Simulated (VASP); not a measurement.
# VSe₂: crystal structure

VSe₂, monoclinic, space group C2/m (No. 12), a = 6.057 Å, b = 3.414 Å, c = 6.173 Å and β = 90.7°. This is the relaxed structure, by PBEsol+U in VASP.

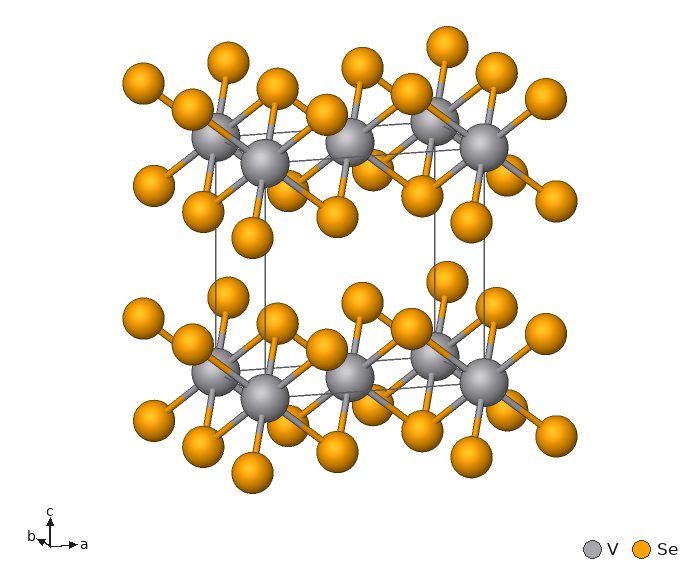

Thin lines mark the conventional cell. Atoms beyond the cell are drawn where they complete the neighbours of those inside.

Each V has six Se neighbours, 2.52–2.54 Å away, at the corners of an octahedron. The VSe₆ octahedra share edges with one another. Each Se is bound to three V. The bonds drawn link the atoms into layers; none run from one layer to the next.

The conventional cell holds 2 formula units in 127.7 Å³, which makes a density of 5.43 g/cm³. The run says nothing on whether this crystal structure is the stable one.

Measured cost: 4 min on 8 MPI ranks of Intel Xeon 6975P-C (Granite Rapids), shared host (VASP, cell relaxation, PBEsol+U, spin-polarised, VSe2, 6 atoms, k-mesh 9×9×9, cutoff 400 eV).
